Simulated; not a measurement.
# ClH₄NbO₄: one molecule under many settings, part 2 of 2

Gaussian basis; the settings change from run to run.

## 7. PBE0-DH/def2-mTZVPP

Set apart from the defaults: charge +1, multiplicity 2, a point charge of 1.00 e beside it, high accuracy.

Input file in.yaml:

```yaml
crystal:
  periodic: [false, false, false]
  atoms:
    - {symbol: O, position_ang: [-1.556127, -0.896031, -0.542798]}
    - {symbol: Nb, position_ang: [0.020319, -0.035487, 0.038823]}
    - {symbol: O, position_ang: [1.114305, -1.558326, -0.127094]}
    - {symbol: O, position_ang: [-0.571131, 0.222220, 1.807130]}
    - {symbol: O, position_ang: [1.452944, 1.188128, 0.159248]}
    - {symbol: Cl, position_ang: [-0.557619, 1.418804, -1.801348]}
    - {symbol: H, position_ang: [-2.158224, -0.702374, -1.263216]}
    - {symbol: H, position_ang: [2.070312, -1.511158, -0.039921]}
    - {symbol: H, position_ang: [-1.399742, -0.145484, 2.126457]}
    - {symbol: H, position_ang: [1.668163, 1.968510, -0.354280]}
basis:
  gaussian: {orbitals: def2-mTZVPP, point_charges: [{charge: 1.00, position_ang: [4.656, -0.413, 0.973]}]}
total_charge: 1
magnetization: {spin_polarized: true, initial_magnetization: 1}
hamiltonian: {xc: {name: PBE0-DH}}
accuracy: high
output: {forces: true}
```

The run is started by

```console
dft run in.yaml --threads 4 --pin off --events-out ev --progress --plain --max-ram 11315MiB
```

What it wrote (excerpt; [...] marks lines left out):

```text
Functional definition: PBE0-DH
  name "PBE0-DH"
  cite "Brémond & Adamo, J. Chem. Phys. 135, 024106 (2011) doi:10.1063/1.3604569"
  cite "Perdew, Burke & Ernzerhof, Phys. Rev. Lett. 77, 3865 (1996) doi:10.1103/PhysRevLett.77.3865"
[...]
3495 factors; integrals over basis functions are off by at most 2.6e-8 eV
[...]
mean field -22301.88635050 eV, -819.5792066193 hartree, gradient 8.5e-8 eV, S^2 0.759979; 6 other end points of the search recorded, 0 dependent functions left out
9 core orbitals not correlated: weight in the atoms' cores, before any rotation towards them, 1.000 or more for the frozen orbitals, at most 0.000 for the correlated occupied ones
reference -22301.88635474 eV, -819.5792067753 hartree; 24, 23 occupied and 143, 144 virtual orbitals, 3495 factors
second order -46.20172197 eV of doubles, -0.00000000 eV of singles
[...]
Total energy: -22307.66156999 eV, -819.7914420210 hartree
Atom 0 at    -1.556127    -0.896031    -0.542798 Å, force     0.129496     0.916573    -0.876123 eV/Å
Atom 1 at     0.020319    -0.035487     0.038823 Å, force    -0.362008    -1.718417     2.790614 eV/Å
Atom 2 at     1.114305    -1.558326    -0.127094 Å, force     0.149925     0.358509     0.144460 eV/Å
Atom 3 at    -0.571131     0.222220     1.807130 Å, force     0.639748    -0.111032    -1.166596 eV/Å
Atom 4 at     1.452944     1.188128     0.159248 Å, force     0.428082     0.711370    -0.658171 eV/Å
Atom 5 at    -0.557619     1.418804    -1.801348 Å, force    -0.430795     0.396778    -0.698541 eV/Å
Atom 6 at    -2.158224    -0.702374    -1.263216 Å, force    -0.665999    -0.498775    -0.107295 eV/Å
Atom 7 at     2.070312    -1.511158    -0.039921 Å, force    -0.371483    -0.333507    -0.160723 eV/Å
Atom 8 at    -1.399742    -0.145484     2.126457 Å, force    -0.263094    -0.087803     0.304590 eV/Å
Atom 9 at     1.668163     1.968510    -0.354280 Å, force     0.315126     0.273082     0.215375 eV/Å
Dipole moment:    -0.633198     0.468002    -0.655959 e Å
```

Wall time 93 s (4 threads of Arm Neoverse V2, shared host); peak memory 1.6 GiB.

Largest force 3.297 eV/Å, ⟨S²⟩ 0.760.

## 8. RPBE/def2-SVP

Changes to in.yaml since step 7:

```diff
@@ -14,7 +14,4 @@
 basis:
-  gaussian: {orbitals: def2-mTZVPP, point_charges: [{charge: 1.00, position_ang: [4.656, -0.413, 0.973]}]}
-total_charge: 1
-magnetization: {spin_polarized: true, initial_magnetization: 1}
-hamiltonian: {xc: {name: PBE0-DH}}
-accuracy: high
+  gaussian: {orbitals: def2-SVP}
+hamiltonian: {xc: {name: RPBE}}
 output: {forces: true}
```

The command is unchanged.

What it wrote (excerpt; [...] marks lines left out):

```text
Functional definition: RPBE
  name "RPBE"
  cite "Hammer, Hansen & Nørskov, Phys. Rev. B 59, 7413 (1999) doi:10.1103/PhysRevB.59.7413"
  cite "Perdew, Burke & Ernzerhof, Phys. Rev. Lett. 77, 3865 (1996) doi:10.1103/PhysRevLett.77.3865"
[...]
1276 factors; their error is unknown
[...]
mean field -22322.78221884 eV, -820.3471156170 hartree, gradient 6.5e-5 eV, S^2 0.000000; 0 other end points of the search recorded, 0 dependent functions left out
[...]
reference -22322.78229604 eV, -820.3471184543 hartree; 33, 33 occupied and 92, 92 virtual orbitals, 1276 factors
Total energy: -22322.78229604 eV, -820.3471184543 hartree
Atom 0 at    -1.556127    -0.896031    -0.542798 Å, force    -0.209698    -0.556518     0.336565 eV/Å
Atom 1 at     0.020319    -0.035487     0.038823 Å, force    -0.049707     0.125607    -0.159465 eV/Å
Atom 2 at     1.114305    -1.558326    -0.127094 Å, force    -0.227039    -0.727885    -0.145757 eV/Å
Atom 3 at    -0.571131     0.222220     1.807130 Å, force     0.357283     0.399722     0.561401 eV/Å
Atom 4 at     1.452944     1.188128     0.159248 Å, force     0.468281    -0.094895     0.488616 eV/Å
Atom 5 at    -0.557619     1.418804    -1.801348 Å, force    -0.131106     0.330122    -0.417829 eV/Å
Atom 6 at    -2.158224    -0.702374    -1.263216 Å, force    -0.516839     0.146037    -0.593305 eV/Å
Atom 7 at     2.070312    -1.511158    -0.039921 Å, force     0.736977     0.017881     0.082544 eV/Å
Atom 8 at    -1.399742    -0.145484     2.126457 Å, force    -0.627774    -0.292495     0.265481 eV/Å
Atom 9 at     1.668163     1.968510    -0.354280 Å, force     0.199621     0.652425    -0.418253 eV/Å
Dipole moment:     0.054238    -0.136791     0.172958 e Å
```

Run time: 1.5 s. Hardware: 4 threads of Arm Neoverse V2, shared host.

Largest force 0.800 eV/Å, dipole 1.09 D.

## 9. PBE0-DH/x2c-TZVPPall

Changes to in.yaml since step 8:

```diff
@@ -14,4 +14,4 @@
 basis:
-  gaussian: {orbitals: def2-SVP}
-hamiltonian: {xc: {name: RPBE}}
+  gaussian: {orbitals: x2c-TZVPPall}
+hamiltonian: {xc: {name: PBE0-DH}}
 output: {forces: true}
```

The command is unchanged.

What it wrote (excerpt; [...] marks lines left out):

```text
Functional definition: PBE0-DH
  name "PBE0-DH"
  cite "Brémond & Adamo, J. Chem. Phys. 135, 024106 (2011) doi:10.1063/1.3604569"
  cite "Perdew, Burke & Ernzerhof, Phys. Rev. Lett. 77, 3865 (1996) doi:10.1103/PhysRevLett.77.3865"
[...]
1962 factors; integrals over basis functions are off by at most 8.8e-4 eV
[...]
mean field -124733.83460929 eV, -4583.8838742617 hartree, gradient 4.0e-6 eV, S^2 0.000000; 0 other end points of the search recorded, 0 dependent functions left out
23 core orbitals not correlated: weight in the atoms' cores, before any rotation towards them, 1.000 or more for the frozen orbitals, at most 0.000 for the correlated occupied ones
reference -124733.83464837 eV, -4583.8838756977 hartree; 24, 24 occupied and 254, 254 virtual orbitals, 1962 factors
second order -55.25256177 eV of doubles, -0.00000000 eV of singles
[...]
Relativity: scalar
Atom 0 at    -1.556127    -0.896031    -0.542798 Å, force     0.036083     0.138728    -0.107129 eV/Å
Atom 1 at     0.020319    -0.035487     0.038823 Å, force    -0.001469     0.003899    -0.005346 eV/Å
Atom 2 at     1.114305    -1.558326    -0.127094 Å, force     0.124372     0.177374     0.045134 eV/Å
Atom 3 at    -0.571131     0.222220     1.807130 Å, force    -0.144781    -0.126014    -0.109865 eV/Å
Atom 4 at     1.452944     1.188128     0.159248 Å, force    -0.111111     0.049830    -0.131197 eV/Å
Atom 5 at    -0.557619     1.418804    -1.801348 Å, force     0.034248    -0.085908     0.108522 eV/Å
Atom 6 at    -2.158224    -0.702374    -1.263216 Å, force     0.205880    -0.029492     0.213160 eV/Å
Atom 7 at     2.070312    -1.511158    -0.039921 Å, force    -0.290662     0.019178    -0.022631 eV/Å
Atom 8 at    -1.399742    -0.145484     2.126457 Å, force     0.243781     0.098907    -0.127246 eV/Å
Atom 9 at     1.668163     1.968510    -0.354280 Å, force    -0.096341    -0.246502     0.136597 eV/Å
Dipole moment:     0.061097    -0.154127     0.194951 e Å
```

Wall time 31 s (4 threads of Arm Neoverse V2, shared host); peak memory 1.3 GiB.

Largest force 0.298 eV/Å, dipole 1.23 D.

## 10. B2PLYP/def2-TZVPD

Set apart from the defaults: atoms shaken by 0.03 Å.

Input file in.yaml:

```yaml
crystal:
  periodic: [false, false, false]
  atoms:
    - {symbol: O, position_ang: [-1.549144, -0.903426, -0.547869]}
    - {symbol: Nb, position_ang: [0.026350, -0.056601, 0.081834]}
    - {symbol: O, position_ang: [1.126891, -1.546419, -0.138992]}
    - {symbol: O, position_ang: [-0.631707, 0.194282, 1.783639]}
    - {symbol: O, position_ang: [1.432114, 1.175289, 0.142041]}
    - {symbol: Cl, position_ang: [-0.504266, 1.413269, -1.799642]}
    - {symbol: H, position_ang: [-2.103584, -0.650328, -1.272800]}
    - {symbol: H, position_ang: [2.079301, -1.523123, -0.038175]}
    - {symbol: H, position_ang: [-1.392768, -0.197976, 2.122285]}
    - {symbol: H, position_ang: [1.709487, 1.953918, -0.370667]}
basis:
  gaussian: {orbitals: def2-TZVPD}
hamiltonian: {xc: {name: B2PLYP}}
output: {forces: true}
```

Launched as before.

What it wrote (excerpt; [...] marks lines left out):

```text
Functional definition: B2PLYP
  name "B2PLYP"
  cite "Grimme, J. Chem. Phys. 124, 034108 (2006) doi:10.1063/1.2148954"
  cite "Becke, Phys. Rev. A 38, 3098 (1988) doi:10.1103/PhysRevA.38.3098"
  cite "Lee, Yang & Parr, Phys. Rev. B 37, 785 (1988) doi:10.1103/PhysRevB.37.785"
[...]
1924 factors; integrals over basis functions are off by at most 1.1e-3 eV
[...]
mean field -22312.12707927 eV, -819.9555464601 hartree, gradient 4.1e-6 eV, S^2 0.000000; 0 other end points of the search recorded, 0 dependent functions left out
9 core orbitals not correlated: weight in the atoms' cores, before any rotation towards them, 1.000 or more for the frozen orbitals, at most 0.000 for the correlated occupied ones
reference -22312.12729318 eV, -819.9555543213 hartree; 24, 24 occupied and 249, 249 virtual orbitals, 1924 factors
second order -52.70107192 eV of doubles, -0.00000000 eV of singles
[...]
Atom 0 at    -1.549144    -0.903426    -0.547869 Å, force     0.297664    -0.384274     0.597060 eV/Å
Atom 1 at     0.026350    -0.056601     0.081834 Å, force    -0.279420     0.535262    -2.035349 eV/Å
Atom 2 at     1.126891    -1.546419    -0.138992 Å, force     0.202293    -0.916577     0.029514 eV/Å
Atom 3 at    -0.631707     0.194282     1.783639 Å, force     1.705453     1.255283     0.724286 eV/Å
Atom 4 at     1.432114     1.175289     0.142041 Å, force     0.876280     0.821705     0.256458 eV/Å
Atom 5 at    -0.504266     1.413269    -1.799642 Å, force    -0.213480    -0.007788    -0.119578 eV/Å
Atom 6 at    -2.103584    -0.650328    -1.272800 Å, force    -0.519410     0.195259    -0.694336 eV/Å
Atom 7 at     2.079301    -1.523123    -0.038175 Å, force     0.356337    -0.012901     0.013402 eV/Å
Atom 8 at    -1.392768    -0.197976     2.122285 Å, force    -2.171322    -1.042789     1.013210 eV/Å
Atom 9 at     1.709487     1.953918    -0.370667 Å, force    -0.254394    -0.443180     0.215332 eV/Å
Dipole moment:     0.161816    -0.185588     0.346604 e Å
```

Run time: 26 s. Hardware: 4 threads of Arm Neoverse V2, shared host; peak memory 1.1 GiB.

Largest force 2.613 eV/Å, dipole 2.04 D.

## 11. All runs side by side

```csv
level,charge,multiplicity,geometry,functions,energy (eV),time
RPBE/def2-mTZVPP,0,1,relaxed,176,-22337.448,2.3 s
wB97M-V/def2-mTZVPP,0,1,"relaxed, point charge",176,-22331.195,12 s
B97/ANO-RCC-VTZP,0,3,relaxed,278,-124751.812,1.7 min
r2SCAN50/cc-pVTZ-DK,-1,2,shaken,287,-124754.313,2.7 min
BLYP/def2-TZVPD,0,1,relaxed,282,-22375.926,4.3 s
PBE0-DH/def2-mTZVPP,1,2,"relaxed, point charge",176,-22307.662,93 s
RPBE/def2-SVP,0,1,relaxed,125,-22322.782,1.5 s
PBE0-DH/x2c-TZVPPall,0,1,relaxed,301,-124740.741,31 s
B2PLYP/def2-TZVPD,0,1,shaken,282,-22326.357,26 s
```

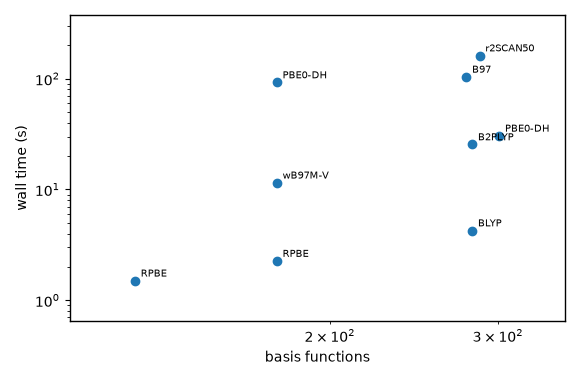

Wall time against the number of basis functions (shared host).

## 12. Summary of results

The summary covers parts 1 to 2.

| quantity | value |
| --- | --- |
| runs | 9 |
| quickest | RPBE/def2-SVP, 1.5 s |
| slowest | r2SCAN50/cc-pVTZ-DK, 2.7 min |
| spread of total energies, same state and geometry | 102418.0 eV |
| dipole, same state and geometry | 1.09 to 1.40 D |

What this shows: Run time spans a factor of 108, from RPBE/def2-SVP to r2SCAN50/cc-pVTZ-DK. The jobs differ in tasks and options as well as level. Total energies at one charge and spin differ by 102418 eV between levels, so only differences within one level mean anything. Some of these runs are scalar-relativistic and others not, which shifts the totals of all-electron atoms past neon by several eV an atom and more; core potentials, where a basis has them, take the core out of the total altogether. At the PBE0-D4/def2-TZVP geometry and in the same state, the sound runs without point charges leave forces up to 1.10 eV/Å (RPBE/def2-mTZVPP), against 2.6 eV/Å where the atoms were moved. At that geometry and state the dipole changes by 28 % between the lowest and highest value.
